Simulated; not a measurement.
**H₂O+ (doublet): inputs that go wrong**

2 inputs are run for H₂O+ (doublet) as typed; the log has to tell whether the result can be used and what must change.

Method: the settings change from run to run; program: unnamed code, Gaussian basis.

10 further runs of the same task are left out: 2 that didn't finish, 8 set aside as unsound or not needed.

## Step 1: The geometry

The geometry is a PBE0/def2-TZVP stationary point (not a proven minimum).

3 atoms, charge 1, spin multiplicity 2.

Atoms are counted from 1 here; the program's logs count them from 0.

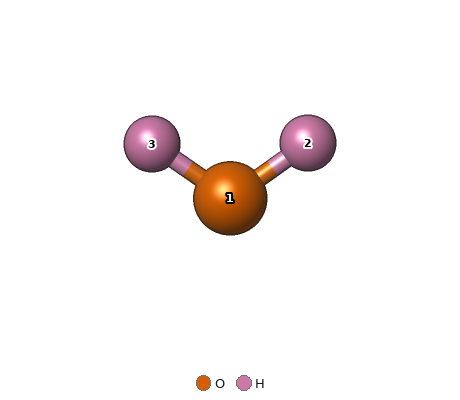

The geometry (oxygen orange, hydrogen pink); atoms are numbered from 1 in the order of the file.

Coordinates:

```xyz
3
charge 1, multiplicity 2
O     0.0000   -0.0646    0.0000
H     0.0000    0.5128   -0.8211
H     0.0000    0.5128    0.8211
```

## Step 2: Attempt 1

The input, in.yaml:

```yaml
crystal:
  periodic: [false, false, false]
  atoms:
    - {symbol: O, position_ang: [0.000000, -0.064607, 0.000000]}
    - {symbol: H, position_ang: [0.000000, 0.512764, -0.821140]}
    - {symbol: H, position_ang: [0.000000, 0.512764, 0.821140]}
basis:
  gaussian: {orbitals: 6-31G}
total_charge: 1
magnetization: {spin_polarized: false, initial_magnetization: 1}
correlation: {active_space: {ras: {orbitals: [4, 1, 8], electrons: 10, max_holes: 2, max_particles: 2}, fixed_orbitals: true}}
accuracy: high
output: {forces: true}
```

Command:

```
$ dft run in.yaml --threads 1 --pin off --events-out ev --progress --plain --max-ram 2393MiB
```

Log:

```text
Functional definition: HF
  name "HF"
  cite "Fock, Z. Phys. 61, 126 (1930) doi:10.1007/BF01340294"
  parent pbe
  exchange = exact_x
  correlation = 0
225 factors; integrals over basis functions are off by at most 7.3e-9 eV
mean field evaluation 1: about -2054.7346 eV, gradient 3.2e1 eV
mean field evaluation 2: about -2054.7388 eV, gradient 3.2e1 eV
mean field evaluation 4: about -2056.7289 eV, gradient 1.4e0 eV
mean field evaluation 8: about -2056.7343 eV, gradient 1.3e-3 eV
mean field -2056.73434087 eV, -75.5835929224 hartree, gradient 2.0e-8 eV, S^2 0.750000; 0 other end points of the search recorded, 0 dependent functions left out
reference -2056.73434087 eV, -75.5835929224 hartree; 5, 4 occupied and 8, 9 virtual orbitals, 225 factors
Error: 10 electrons in 13 orbitals form no window around the highest filled level of the reference
```

Run time: 0.06 s. Hardware: 1 thread of Arm Neoverse V1, shared host.

Diagnosis: The run stopped with an error. The electron count of the restricted space is wrong. Cure: count the correlated electrons again.

## Step 3: Attempt 2

The input, in.yaml:

```yaml
crystal:
  periodic: [false, false, false]
  atoms:
    - {symbol: O, position_ang: [0.000000, -0.064607, 0.000000]}
    - {symbol: H, position_ang: [0.000000, 0.512764, -0.821140]}
    - {symbol: H, position_ang: [0.000000, 0.512764, 0.821140]}
basis:
  gaussian: {orbitals: 6-31G}
total_charge: 1
magnetization: {spin_polarized: false, initial_magnetization: 1}
correlation: {method: sc_nevpt2, electrons: outside_noble_gas, active_space: {window: {electrons: 2, orbitals: 200}}}
scf: {lower_state_search: light}
```

The command is unchanged.

Log:

```text
Functional definition: HF
  name "HF"
  cite "Fock, Z. Phys. 61, 126 (1930) doi:10.1007/BF01340294"
  parent pbe
  exchange = exact_x
  correlation = 0
139 factors; integrals over basis functions are off by at most 2.6e-4 eV
mean field evaluation 1: about -2054.7346 eV, gradient 3.2e1 eV
mean field evaluation 2: about -2054.7388 eV, gradient 3.2e1 eV
mean field evaluation 4: about -2056.7290 eV, gradient 1.4e0 eV
mean field evaluation 8: about -2056.7344 eV, gradient 1.3e-3 eV
mean field -2056.73436577 eV, -75.5835938373 hartree, gradient 1.3e-6 eV, S^2 0.750000; 0 other end points of the search recorded, 0 dependent functions left out
reference -2056.73436577 eV, -75.5835938373 hartree; 5, 4 occupied and 8, 9 virtual orbitals, 139 factors
Error: 2 electrons in 200 orbitals form no window around the highest filled level of the reference
```

Wall time 0.06 s (1 thread of Arm Neoverse V1, shared host).

Diagnosis: The run stopped with an error. The active window can't be built from these electrons and orbitals. Cure: choose counts that fit the spin, the electrons and the basis.

## Step 4: Summary

```tsv
attempt	level	ended	cause	time
1	CISD/6-31G	stopped by an error	the electron count of the restricted space is wrong	0.06 s
2	NEVPT2(2,200)/6-31G	stopped by an error	the active window can't be built from these electrons and orbitals	0.06 s
```

2 stopped by an error.
